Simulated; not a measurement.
Run report: NaCu$_{2}$S$_{2}$O$_{10}$, field-gradient calculation

System: NaCu$_{2}$S$_{2}$O$_{10}$ (C2/m, 15 atoms in the cell).
Method: DFT, r2SCAN, plane-wave PAW, default files, scalar-relativistic, frozen cores, no spin polarisation.

The structure derives from a Materials Project entry. It belongs to a series of runs on one base structure; here: functional r2SCAN. Figures and captions count atoms from 1; the log counts them from 0 in places.

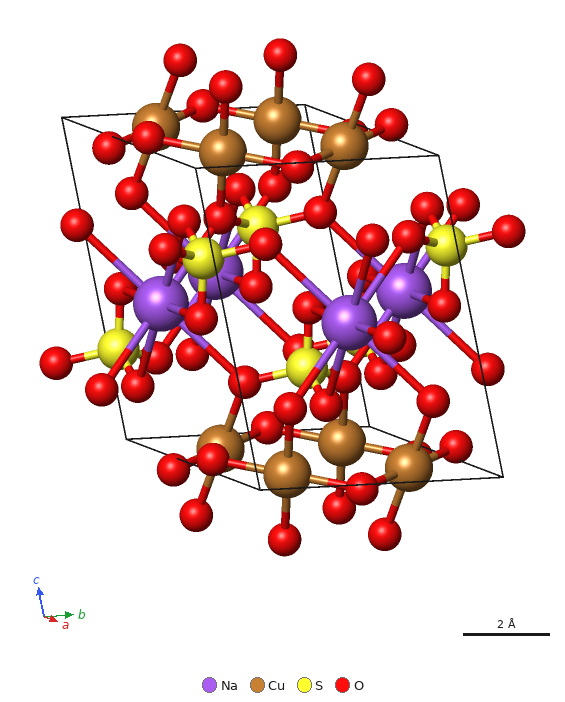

*The structure (ball-and-stick view of the cell 2 times as large as that of the calculation, set on its symmetry axes, seen slightly off an axis; bonded neighbours outside the cell are drawn too).*

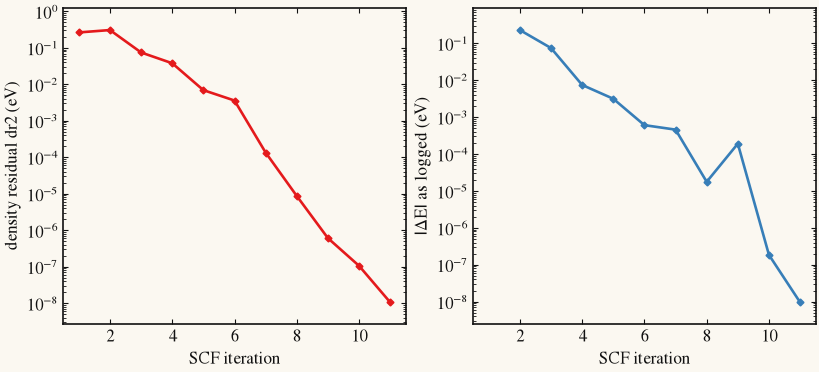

*Convergence of the self-consistent field: density residual dr2 and size of the energy change against the SCF iteration.*

The residual falls almost steadily, with no more than small rises.

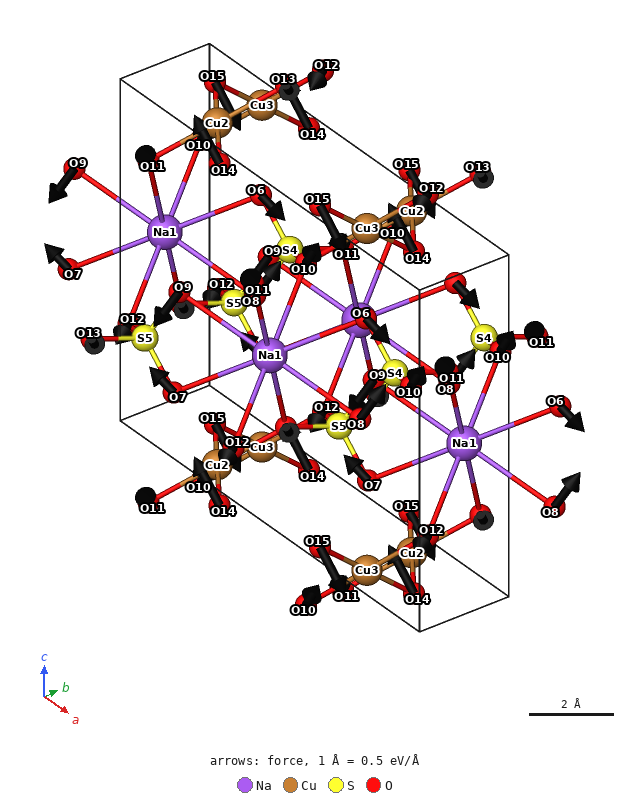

*Forces on the atoms as black arrows (ball-and-stick view of the cell 2 times as large as that of the calculation, set on its symmetry axes, seen slightly off an axis; bonded neighbours outside the cell are drawn too; atoms are numbered from 1 in the order of the input).*

The largest act on O14, O15 (0.66 eV/Å); O8, O9 (0.55 eV/Å); O6, O7 (0.43 eV/Å); O10, O11, O12, O13 (0.39 eV/Å). The geometry is not a stationary point of this energy.

The input that produced these results follows, with the program's output.

Input:
```yaml
crystal:
  lattice:
    - [4.474673, -3.030049, 0.0]
    - [4.474673, 3.030049, 0.0]
    - [-4.316066, 0.0, 7.015649]
  atoms:
    - { symbol: Na, position: [0.5, 0.5, 0.5] }
    - { symbol: Cu, position: [0.0, 0.5, 0.0] }
    - { symbol: Cu, position: [0.5, 0.0, 0.0] }
    - { symbol: S, position: [0.917552, 0.917552, 0.706981] }
    - { symbol: S, position: [0.082448, 0.082448, 0.293019] }
    - { symbol: O, position: [0.820877, 0.820877, 0.806799] }
    - { symbol: O, position: [0.179123, 0.179123, 0.193201] }
    - { symbol: O, position: [0.801883, 0.801883, 0.501162] }
    - { symbol: O, position: [0.198117, 0.198117, 0.498838] }
    - { symbol: O, position: [0.239395, 0.82746, 0.760798] }
    - { symbol: O, position: [0.82746, 0.239395, 0.760798] }
    - { symbol: O, position: [0.760605, 0.17254, 0.239202] }
    - { symbol: O, position: [0.17254, 0.760605, 0.239202] }
    - { symbol: O, position: [0.332319, 0.332319, 0.957457] }
    - { symbol: O, position: [0.667681, 0.667681, 0.042543] }
kpoints:
  mp_grid: { grid: [7, 7, 5] }
scf:
  occupations: { method: fermi_dirac, width: 0.05 }
hamiltonian:
  xc: r2scan
  pseudopotentials: { kind: paw, frozen_core: stored }
output:
  forces: true
  stress: true
  populations: true
  efg:
    quadrupole_moments_barn: { Na: 0.104, Cu: -0.22, S: -0.0694, O: -0.02558 }
```

Launch command:
```bash
dft run input.yaml --threads 1 --pin off --max-ram 3072MiB --backend cpu --events-out ev --progress --plain --runs-dir out
```

Log:
```
Engine: dft, x86_64-unknown-linux-gnu
Pseudopotentials: kind: paw
Pseudopotential: Na, paw, valence charge 9, recommended cutoff 500 eV (meta_gga), Na.paw
Pseudopotential: Cu, paw, valence charge 19, recommended cutoff 500 eV (meta_gga), Cu.paw
Pseudopotential: S, paw, valence charge 6, recommended cutoff 500 eV (meta_gga), S.paw
Pseudopotential: O, paw, valence charge 6, recommended cutoff 500 eV (meta_gga), O.paw
Functional definition: r2SCAN
  parameter k0 = 0.174
  parameter k1 = 0.065
  parameter a1 = 4.9479
  exchange = r2scan_x(k0 = k0, k1 = k1, a1 = a1)
  correlation = r2scan_c
Crystal: 15 atoms, lattice volume = 190.243 Å³
Basis set: ecut = 500 eV, 4815 PW (Γ), exchange–correlation on 160×160×256 points (64 copies of the dense FFT grid, shifted against one another)
Bands: 75, of which v1, the nominal top of the filled ones, is band 60 counted from 1 (59 counted from 0)
Symmetry: 4 space group operations
Space group: C2/m (ITA 12), of the structure as read, at distance tolerance 5.8e-5 Å
k-points: 72 of 245
Non-local potential: Na, projectors of the file, l = 0: 3, l = 1: 2, l = 2: 1
Non-local potential: Cu, projectors of the file, l = 0: 3, l = 1: 2, l = 2: 3, l = 3: 1
Non-local potential: S, projectors of the file, l = 0: 2, l = 1: 2, l = 2: 2
Non-local potential: O, projectors of the file, l = 0: 2, l = 1: 2, l = 2: 1
PAW form: soft (Blöchl's): semilocal exchange-correlation on the pseudo side does not see the compensation charge
PAW frozen core: Na, as the file was generated: the input asks for it (`frozen_core: stored`)
PAW frozen core: Cu, as the file was generated: the input asks for it (`frozen_core: stored`)
PAW frozen core: S, as the file was generated: the input asks for it (`frozen_core: stored`)
PAW frozen core: O, as the file was generated: the input asks for it (`frozen_core: stored`)
PAW one-centre angular grid: Na, 302 points (default); XC on 339 of its mesh's 2595 points in the sphere
PAW one-centre angular grid: Cu, 590 points (default); XC on 160 Gauss nodes
PAW one-centre angular grid: S, 302 points (default); XC on 160 Gauss nodes
PAW one-centre angular grid: O, 302 points (default); XC on 160 Gauss nodes
Initial density: superposition of atomic densities (neutral atoms: chi_scale 0, normalization atom), corrected by the library's trained network
Initial wavefunctions: pseudopotential atomic-orbital guess
Functional: x = r2scan, c = r2scan; τ floored in thin density (d = 2e-4 eV/Å³)
SCF iter   1: F=—  HF=-22238.527069 eV  |F-HF|=—  |Δ(HF+E_count)|=         —  Δρ=1.51e-2  dr2=2.65e-1  dr2_τ=1.13e0  ethr=1.77e-3  ⟨swp⟩=6.2  Hψ=24443  notcnv=0  defer=72
preconditioner: auto → LDOS  [metal: Δε(μ)=0.021 eV  Ē_g=16.308 eV  σ=0.050 eV  W_gap=0.10  n_scr=48 (ndim 8)  ℏωp=27.1 eV  f_vac=0.188  D(μ)=5.25/eV (n_scr^D=28)  β→1.0]
SCF iter   2: F=—  HF=-22238.755584 eV  |F-HF|=—  |Δ(HF+E_count)|=   2.29e-1  Δρ=1.31e-2  dr2=3.08e-1  dr2_τ=2.71e-2  ethr=2.23e-4  ⟨swp⟩=3.0  Hψ=11176  notcnv=0  defer=460
SCF iter   3: F=—  HF=-22238.681040 eV  |F-HF|=—  |Δ(HF+E_count)|=   7.45e-2  Δρ=6.89e-3  dr2=7.48e-2  dr2_τ=2.90e-3  ethr=2.23e-4  ⟨swp⟩=3.0  Hψ=9659  notcnv=0  defer=460
SCF iter   4: F=—  HF=-22238.673590 eV  |F-HF|=—  |Δ(HF+E_count)|=   7.45e-3  Δρ=5.13e-3  dr2=3.79e-2  dr2_τ=9.05e-4  ethr=6.29e-5  ⟨swp⟩=2.0  Hψ=5434  notcnv=0  defer=460
SCF iter   5: F=—  HF=-22238.670442 eV  |F-HF|=—  |Δ(HF+E_count)|=   3.15e-3  Δρ=2.29e-3  dr2=6.94e-3  dr2_τ=4.22e-4  ethr=3.19e-5  ⟨swp⟩=2.5  Hψ=7122  notcnv=0  defer=460
SCF iter   6: F=—  HF=-22238.669835 eV  |F-HF|=—  |Δ(HF+E_count)|=   6.07e-4  Δρ=1.65e-3  dr2=3.60e-3  dr2_τ=7.70e-5  ethr=5.83e-6  ⟨swp⟩=2.0  Hψ=9946  notcnv=0  defer=444
SCF iter   7: F=—  HF=-22238.669375 eV  |F-HF|=—  |Δ(HF+E_count)|=   4.59e-4  Δρ=3.26e-4  dr2=1.35e-4  dr2_τ=5.44e-6  ethr=3.02e-6  ⟨swp⟩=2.0  Hψ=7515  notcnv=0  defer=442
SCF iter   8: F=—  HF=-22238.669358 eV  |F-HF|=—  |Δ(HF+E_count)|=   1.77e-5  Δρ=8.47e-5  dr2=8.71e-6  dr2_τ=4.58e-7  ethr=1.13e-7  ⟨swp⟩=2.3  Hψ=8026  notcnv=0  defer=442
SCF iter   9: F=—  HF=-22238.669549 eV  |F-HF|=—  |Δ(HF+E_count)|=   1.91e-4  Δρ=2.07e-5  dr2=6.09e-7  dr2_τ=6.45e-8  ethr=7.32e-9  ⟨swp⟩=2.3  Hψ=8026  notcnv=0  defer=442
SCF iter  10: F=—  HF=-22238.669549 eV  |F-HF|=—  |Δ(HF+E_count)|=   1.85e-7  Δρ=8.75e-6  dr2=1.06e-7  dr2_τ=1.10e-8  ethr=5.12e-10  ⟨swp⟩=2.0  Hψ=8126  notcnv=0  defer=442
SCF iter  11: F=-22238.669549 eV  HF=-22238.669549 eV  |F-HF|=7.03e-9  |Δ(HF+E_count)|=   9.63e-9  Δρ=2.76e-6  dr2=1.06e-8  dr2_τ=1.35e-9  ethr=8.40e-11  ⟨swp⟩=10.5  Hψ=22110  notcnv=0
SCF 1 converged in 11 iterations: F = -22238.669549 eV  dr2 = 1.06e-8
  greatest PAW one-centre occupation: 1.000 electrons in one spin orbital (limit 2), on the Na atom at site 0 (counted from 0), in its partial waves of l = 0
SCF converged after 11 iterations
Free energy (F): -22238.669549 eV
Harris-Foulkes:  -22238.669549 eV  (|F-HF|=7.03e-9)
Internal energy: -22238.624422 eV  (E = F + TS)
E sigma→0 (E₀):  -22238.646985 eV
Entropy (-TS):   -0.045127 eV (-3.008 meV/atom)
Fermi energy:    3.213098 eV
--- Per-component energies (eV) ---
  E_band       = -1861.471647
  E_kinetic    = 2701.751161
  E_local      = -19158.200302  (includes V_loc(G=0)·N_el)
  E_nonlocal   = 1408.140966
  E_hartree    = 7999.579964
  E_xc         = -1116.414354
  E_vxc        = -1549.928431  (∫ρ·V_xc dr)
  E_paw        = -6417.295429  (= ΣΔE_a)
  E_vpaw       = -1366.591668  (= ΣTr[D̂ρ^β])
  E_aug_tail   = 0.010460  (compensation charges beyond the density's cutoff)
  E_vtau       = 104.195355  (kinetic-family band-sum trace: ∫τ·v_τ [+ j·A + Jᵃ·Aᵃ] dr)
  E_ewald      = -7656.196887
  E_smearing   = -0.045127  (= −TS)
  E_closure    = -0.000000  (closes the sum)
  Σ components = -22238.669549   (vs F -22238.669549, Δ=0.00e0)
--- Forces (eV/Å), atoms counted from 1 ---
  atom   1  Na     0.00000000     0.00000000     0.00000000
  atom   2  Cu     0.00000000     0.00000000     0.00000000
  atom   3  Cu     0.00000000     0.00000000    -0.00000000
  atom   4  S      0.08060371     0.00000000    -0.03915023
  atom   5  S     -0.08060371    -0.00000000     0.03915023
  atom   6  O      0.42342439     0.00000000    -0.08825904
  atom   7  O     -0.42342439     0.00000000     0.08825904
  atom   8  O      0.05234336     0.00000000     0.54953094
  atom   9  O     -0.05234336    -0.00000000    -0.54953094
  atom  10  O     -0.07284779     0.33553049     0.18879137
  atom  11  O     -0.07284779    -0.33553049     0.18879137
  atom  12  O      0.07284779    -0.33553049    -0.18879137
  atom  13  O      0.07284779     0.33553049    -0.18879137
  atom  14  O     -0.58040784     0.00000000     0.31992012
  atom  15  O      0.58040784    -0.00000000    -0.31992012
  max |Σ_I F_I| component: 5.55e-17 eV/Å
--- Stress (GPa, compression-positive) ---
       -4.789063       0.000000      -0.314279
        0.000000      -6.074596      -0.000000
       -0.314280      -0.000000      -5.083446
  P = ⅓ Tr σ = -5.3157 GPa (-53.157 kbar)
--- PAW observables at the nuclei: V_zz in 10²¹ V/m², potentials from the cell's mean, atoms counted from 1 ---
  atom   1  Na V_zz =    +0.392320   η = 0.2104   by run symmetry: allowed   C_q = +0.9866 MHz
            electrostatic potential = -977.906013 V   contact ρ = none
  atom   2  Cu V_zz =   -14.864745   η = 0.1742   by run symmetry: allowed   C_q = +79.0741 MHz
            electrostatic potential = -3748.995334 V   contact ρ = none
  atom   3  Cu V_zz =   -14.864745   η = 0.1742   by run symmetry: allowed   C_q = +79.0741 MHz
            electrostatic potential = -3748.995334 V   contact ρ = none
  atom   4  S  V_zz =    -3.528297   η = 0.8706   by run symmetry: allowed   C_q = +5.9208 MHz
            electrostatic potential = -1622.847076 V   contact ρ = none
  atom   5  S  V_zz =    -3.528297   η = 0.8706   by run symmetry: allowed   C_q = +5.9208 MHz
            electrostatic potential = -1622.847076 V   contact ρ = none
  atom   6  O  V_zz =   +14.221190   η = 0.0274   by run symmetry: allowed   C_q = -8.7961 MHz
            electrostatic potential = -619.078562 V   contact ρ = none
  atom   7  O  V_zz =   +14.221190   η = 0.0274   by run symmetry: allowed   C_q = -8.7961 MHz
            electrostatic potential = -619.078562 V   contact ρ = none
  atom   8  O  V_zz =   +12.498621   η = 0.2091   by run symmetry: allowed   C_q = -7.7307 MHz
            electrostatic potential = -619.273399 V   contact ρ = none
  atom   9  O  V_zz =   +12.498621   η = 0.2091   by run symmetry: allowed   C_q = -7.7307 MHz
            electrostatic potential = -619.273399 V   contact ρ = none
  atom  10  O  V_zz =   +14.801429   η = 0.8902   by run symmetry: allowed   C_q = -9.1550 MHz
            electrostatic potential = -618.308838 V   contact ρ = none
  atom  11  O  V_zz =   +14.801429   η = 0.8902   by run symmetry: allowed   C_q = -9.1550 MHz
            electrostatic potential = -618.308838 V   contact ρ = none
  atom  12  O  V_zz =   +14.801429   η = 0.8902   by run symmetry: allowed   C_q = -9.1550 MHz
            electrostatic potential = -618.308838 V   contact ρ = none
  atom  13  O  V_zz =   +14.801429   η = 0.8902   by run symmetry: allowed   C_q = -9.1550 MHz
            electrostatic potential = -618.308838 V   contact ρ = none
  atom  14  O  V_zz =    -5.698202   η = 0.8485   by run symmetry: allowed   C_q = +3.5245 MHz
            electrostatic potential = -618.285847 V   contact ρ = none
  atom  15  O  V_zz =    -5.698202   η = 0.8485   by run symmetry: allowed   C_q = +3.5245 MHz
            electrostatic potential = -618.285847 V   contact ρ = none
--- Band table (eV; the first three rows and the last of 72) ---
  k-point 0: bands = ["-113.6351", "-113.6348", "-69.9677", "-69.9603", "-69.5740", "-69.5733", "-68.7113", "-68.7098", "-48.2473", "-20.9079", "-20.8004", "-18.6696", "-18.6600", "-18.6431", "-16.8492", "-16.7782", "-16.7428", "-16.7313", "-16.7085", "-16.6076", "-15.1736", "-14.5344", "-6.6702", "-6.3205", "-4.5727", "-3.7826", "-3.4303", "-3.1073", "-2.8090", "-2.7797", "-2.6807", "-1.8335", "-1.2636", "-1.0959", "-0.7224", "-0.6825", "-0.4733", "-0.4401", "0.1365", "0.3060", "0.3735", "0.5547", "0.5833", "0.6434", "0.8393", "0.9074", "1.1111", "1.1844", "1.2768", "1.6213", "1.7098", "1.8627", "1.9429", "2.2508", "2.4177", "2.6986", "2.7708", "2.8079", "2.9591", "3.2345", "4.0101", "4.7743", "9.2846", "10.8336", "11.8600", "11.9249", "11.9795", "12.4720", "12.8249", "13.3228", "13.3659", "14.1080", "14.3655", "14.5818", "14.9082"]
  k-point 1: bands = ["-113.6351", "-113.6348", "-69.9677", "-69.9603", "-69.5740", "-69.5733", "-68.7113", "-68.7098", "-48.2473", "-20.8979", "-20.8109", "-18.6697", "-18.6600", "-18.6431", "-16.8474", "-16.7800", "-16.7455", "-16.7235", "-16.7040", "-16.6174", "-15.1715", "-14.5346", "-6.6478", "-6.3572", "-4.5415", "-3.8252", "-3.4233", "-3.1297", "-2.9485", "-2.6807", "-2.6092", "-1.8331", "-1.2586", "-1.0139", "-0.7584", "-0.6469", "-0.4776", "-0.4229", "0.1549", "0.1974", "0.4663", "0.4972", "0.5862", "0.6694", "0.7686", "0.9132", "1.0635", "1.2192", "1.3350", "1.6013", "1.6775", "1.8911", "1.9322", "2.2595", "2.4114", "2.6585", "2.7655", "2.7909", "2.9588", "3.2405", "4.0271", "4.7694", "9.4676", "10.7245", "11.7579", "12.0209", "12.0749", "12.4126", "12.6833", "13.3189", "13.4106", "13.8752", "14.3941", "14.9250", "14.9395"]
  k-point 2: bands = ["-113.6351", "-113.6348", "-69.9677", "-69.9603", "-69.5740", "-69.5733", "-68.7113", "-68.7098", "-48.2473", "-20.8715", "-20.8382", "-18.6698", "-18.6601", "-18.6431", "-16.8442", "-16.7832", "-16.7493", "-16.7126", "-16.6886", "-16.6403", "-15.1682", "-14.5350", "-6.5918", "-6.4362", "-4.4819", "-3.9030", "-3.4036", "-3.1903", "-3.0090", "-2.6806", "-2.4799", "-1.8394", "-1.2554", "-0.8081", "-0.7895", "-0.6159", "-0.5429", "-0.3937", "0.1128", "0.1793", "0.4625", "0.5078", "0.5404", "0.6571", "0.7255", "0.9195", "1.0208", "1.2775", "1.3882", "1.5601", "1.6061", "1.9155", "2.0021", "2.2210", "2.4133", "2.6032", "2.7567", "2.7640", "2.9524", "3.2475", "4.0535", "4.7617", "9.9118", "10.4186", "11.6813", "12.1234", "12.2142", "12.2844", "12.4215", "13.3630", "13.4698", "13.7131", "14.4201", "14.9894", "15.2165"]
  k-point 71: bands = ["-113.6351", "-113.6348", "-69.9674", "-69.9607", "-69.5739", "-69.5733", "-68.7113", "-68.7099", "-48.2473", "-20.8530", "-20.8080", "-18.6694", "-18.6671", "-18.6393", "-16.9030", "-16.8605", "-16.7781", "-16.7697", "-16.6589", "-16.6048", "-14.9703", "-14.7458", "-6.1957", "-6.0350", "-4.2953", "-3.9435", "-3.5795", "-3.4193", "-2.8362", "-2.7064", "-2.5417", "-1.6167", "-1.0360", "-0.8444", "-0.7605", "-0.6913", "-0.3801", "-0.2293", "-0.1334", "0.0529", "0.1587", "0.2102", "0.3138", "0.3884", "0.6376", "0.6838", "0.9606", "1.1254", "1.4080", "1.4210", "1.4740", "1.9924", "2.1349", "2.2107", "2.2781", "2.4487", "2.4857", "2.6477", "2.9025", "3.3182", "4.4243", "4.6756", "11.5722", "11.6176", "12.2387", "12.5763", "12.7240", "12.9364", "13.0666", "13.2427", "13.3940", "13.5710", "14.0790", "14.6171", "14.8562"]
--- Löwdin populations: 15 sites ---
  site symbol       q [e]
     0     Na      8.2173
     1     Cu     17.6037
     2     Cu     17.6037
     3      S      3.4723
     4      S      3.4723
     5      O      6.8354
     6      O      6.8354
     7      O      6.7165
     8      O      6.7165
     9      O      6.7440
    10      O      6.7440
    11      O      6.7440
    12      O      6.7440
    13      O      6.5785
    14      O      6.5785
  spilling = 0.011714 (of n_electrons = 119.000000)
```

File populations.tsv:
```
# site	symbol	l	j	q
# orbitals = lowdin
# n_electrons = 119.000000
# spilling = 0.011714
0	Na	0_2S	-	1.998380
0	Na	0_3S	-	0.219966
0	Na	1_2P	-	5.998929
1	Cu	0_3S	-	1.997292
1	Cu	0_4S	-	0.478953
1	Cu	1_3P	-	5.998070
1	Cu	2_3D	-	9.129352
2	Cu	0_3S	-	1.997292
2	Cu	0_4S	-	0.478953
2	Cu	1_3P	-	5.998070
2	Cu	2_3D	-	9.129352
3	S	0_3S	-	0.981009
3	S	1_3P	-	2.491330
4	S	0_3S	-	0.981009
4	S	1_3P	-	2.491330
5	O	0_2S	-	1.783080
5	O	1_2P	-	5.052306
6	O	0_2S	-	1.783080
6	O	1_2P	-	5.052306
7	O	0_2S	-	1.793026
7	O	1_2P	-	4.923427
8	O	0_2S	-	1.793026
8	O	1_2P	-	4.923427
9	O	0_2S	-	1.781972
9	O	1_2P	-	4.962043
10	O	0_2S	-	1.781972
10	O	1_2P	-	4.962043
11	O	0_2S	-	1.781972
11	O	1_2P	-	4.962043
12	O	0_2S	-	1.781972
12	O	1_2P	-	4.962043
13	O	0_2S	-	1.885250
13	O	1_2P	-	4.693282
14	O	0_2S	-	1.885250
14	O	1_2P	-	4.693282
```

Results in brief:

| quantity | value |
| --- | --- |
| outcome | converged |
| space group (tolerance 0.01 Å) | C2/m (12) |
| electrons treated | 119 |
| free energy | −22238.6695 eV |
| Fermi energy | 3.213 eV |
| pressure | −5.32 GPa |
| field gradient V_zz (10²¹ V/m²) | Na 0.39, Cu −14.86, Cu −14.86, S −3.53, S −3.53, O 14.22, O 14.22, O 12.50 (the first 8 of 15 sites) |
| largest force (length of the vector), held atoms and coordinates included | 0.663 eV/Å |
| hardware | 1 thread of AMD EPYC (Zen 4), 64 GiB of memory available, shared host |
| wall time | 82 s |
| peak memory | 1.4 GiB |

The run has no spin polarisation, so a magnetic state may lie lower. The cell is under a tension of 5.3 GPa at this level, so it is not at its equilibrium volume.
